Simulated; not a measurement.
# Si2H4O2F2: trial inputs and their diagnosis

3 inputs were typed for Si2H4O2F2. Each is run as it stands; the log then has to tell whether the result can be used.

The runs use an electronic-structure code, Gaussian basis; the settings change from run to run.

## Step 1: The relaxed structure

An earlier PBE0-D4/def2-TZVP relaxation fixed the geometry.

10 atoms, charge 0, spin multiplicity 1.

Atoms are counted from 1 here; the program's logs count them from 0.

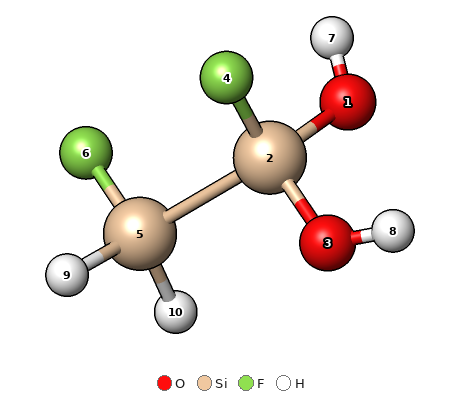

The structure; oxygen red, silicon light orange, fluorine green, hydrogen white; atoms are numbered from 1 in the order of the file.

## Step 2: Attempt 1

in.yaml reads:

```yaml
crystal:
  periodic: [false, false, false]
  atoms:
    - {symbol: O, position_ang: [0.868825, -1.762518, 0.009410]}
    - {symbol: Si, position_ang: [0.628200, -0.222959, 0.717922]}
    - {symbol: O, position_ang: [-1.151733, -1.089124, 1.429049]}
    - {symbol: F, position_ang: [1.377842, 0.492482, 1.488568]}
    - {symbol: Si, position_ang: [-0.351689, 0.967410, -0.877291]}
    - {symbol: F, position_ang: [0.549841, 1.665146, -1.917936]}
    - {symbol: H, position_ang: [1.661368, -1.501278, -0.352934]}
    - {symbol: H, position_ang: [-0.864900, -1.600678, 2.204314]}
    - {symbol: H, position_ang: [-0.620870, 2.243735, -0.260218]}
    - {symbol: H, position_ang: [-1.761138, 0.500079, -1.846116]}
basis:
  gaussian: {orbitals: STO-3G, nuclear_model: gaussian}
total_charge: -1
magnetization: {spin_polarized: true, initial_magnetization: 1}
hamiltonian: {xc: {name: HF}}
correlation: {method: mp2, frozen_orbitals: {O: 9}}
scf: {lower_state_search: full}
```

Run with:

```
$ dft run in.yaml --threads 4 --pin off --events-out ev --progress --plain --max-ram 10444MiB
```

What it wrote:

```text
Functional definition: HF
  name "HF"
  cite "Fock, Z. Phys. 61, 126 (1930) doi:10.1007/BF01340294"
  parent pbe
  exchange = exact_x
  correlation = 0
Error: "frozen_orbitals" has no count for Si
```

Wall time 0.1 s (4 threads of AMD EPYC 7R43, shared host).

Diagnosis: The program refused the input. Frozen orbitals are typed for one element alone, and the program wants a count for each. It also asks for charge -1 and multiplicity 2, another species or state than the molecule above. Its coordinates are also moved off the relaxed structure. Cure: leave frozen_orbitals out, or give every element a count that its core really has, and set charge and spin to those of the species named.

## Step 3: Attempt 2

in.yaml reads:

```yaml
crystal:
  periodic: [false, false, false]
  atoms:
    - {symbol: O, position_ang: [1.002998, -1.674180, -0.099102]}
    - {symbol: Si, position_ang: [0.288242, -0.368287, 0.573579]}
    - {symbol: O, position_ang: [-0.970899, -0.879281, 1.462050]}
    - {symbol: F, position_ang: [1.384763, 0.357303, 1.484632]}
    - {symbol: Si, position_ang: [-0.562060, 1.185323, -0.958300]}
    - {symbol: F, position_ang: [0.637749, 1.628756, -1.933759]}
    - {symbol: H, position_ang: [1.907464, -1.593577, -0.406491]}
    - {symbol: H, position_ang: [-0.890002, -1.691529, 1.966502]}
    - {symbol: H, position_ang: [-1.086191, 2.403406, -0.290942]}
    - {symbol: H, position_ang: [-1.628964, 0.580966, -1.795270]}
basis:
  gaussian: {orbitals: aug-pcseg-2, final_grid: {core_spheres: 1, valence_spheres: 1, degree: 3}}
hamiltonian: {xc: {name: r2SCAN}}
```

Launched as before.

What it wrote (excerpt; [...] marks lines left out):

```text
Functional definition: r2SCAN
  name "r2SCAN"
  cite "Furness, Kaplan, Ning, Perdew & Sun, J. Phys. Chem. Lett. 11, 8208 (2020) doi:10.1021/acs.jpclett.0c02405"
  cite "Furness, Kaplan, Ning, Perdew & Sun, J. Phys. Chem. Lett. 11, 9248 (2020) doi:10.1021/acs.jpclett.0c03077"
  parent r2scan
[...]
1696 factors; their error is unknown
[...]
a density is far from that of the atoms, so the factors are made again for it
3717 factors; integrals over basis functions are off by at most 2.1e-4 eV
[...]
mean field -25890.53906918 eV, -951.4597615546 hartree, gradient 5.5e-5 eV, S^2 0.000000; 0 other end points of the search recorded, 0 dependent functions left out
reference -25890.53907879 eV, -951.4597619079 hartree; 33, 33 occupied and 343, 343 virtual orbitals, 3717 factors
Total energy: -25890.53907879 eV, -951.4597619079 hartree
```

Run time: 82 s. Hardware: 4 threads of AMD EPYC 7R43, shared host; peak memory 2.9 GiB.

What is wrong: The run converged, but a converged run isn't a right one. The integration grid is far too coarse. Its energy carries the error of the grid. Cure: drop final_grid and take the default grid.

## Step 4: Attempt 3

in.yaml reads:

```yaml
crystal:
  periodic: [true, true, true]
  atoms:
    - {symbol: O, position_ang: [1.002998, -1.674180, -0.099102]}
    - {symbol: Si, position_ang: [0.288242, -0.368287, 0.573579]}
    - {symbol: O, position_ang: [-0.970899, -0.879281, 1.462050]}
    - {symbol: F, position_ang: [1.384763, 0.357303, 1.484632]}
    - {symbol: Si, position_ang: [-0.562060, 1.185323, -0.958300]}
    - {symbol: F, position_ang: [0.637749, 1.628756, -1.933759]}
    - {symbol: H, position_ang: [1.907464, -1.593577, -0.406491]}
    - {symbol: H, position_ang: [-0.890002, -1.691529, 1.966502]}
    - {symbol: H, position_ang: [-1.086191, 2.403406, -0.290942]}
    - {symbol: H, position_ang: [-1.628964, 0.580966, -1.795270]}
basis:
  gaussian: {orbitals: def2-TZVP}
magnetization: {spin_polarized: true, initial_magnetization: 0}
hamiltonian: {xc: {name: PBE}, dispersion: d3bj}
accuracy: high
output: {forces: true}
```

The command is unchanged.

What it wrote:

```text
Error: YAML parse error: error: line 2 column 3: crystal: missing field `lattice` (a structure is typed as `lattice` and `atoms`, a molecule's as `atoms` in Å alone, or read from a run's directory, `checkpoint`)
 --> <input>:2:3
  |
1 | crystal:
2 |   periodic: [true, true, true]
  |   ^ crystal: missing field `lattice` (a structure is typed as `lattice` and `atoms`, a molecule's as `atoms` in Å alone, or read from a run's directory, `checkpoint`)
3 |   atoms:
4 |     - {symbol: O, position_ang: [1.002998, -1.674180, -0.099102]}
  |
```

It took 0.05 s on 4 threads of AMD EPYC 7R43, shared host.

What is wrong: The program refused the input. The molecule is marked periodic without a cell. To mend it, set periodic to false, or give a lattice.

## Step 5: Summary

| attempt | level | ended | cause | time |
| --- | --- | --- | --- | --- |
| 1 | MP2/STO-3G | refused | frozen orbitals are typed for one element alone, and the program wants a count for each | 0.1 s |
| 2 | r2SCAN/aug-pcseg-2 | converged | the integration grid is far too coarse | 82 s |
| 3 | PBE/def2-TZVP | refused | the molecule is marked periodic without a cell | 0.05 s |

2 refused, 1 converged. A refusal costs next to no computing time. The dangerous case is the input that converges on a wrong geometry, charge, spin, basis or grid: often only a look at the input shows it.
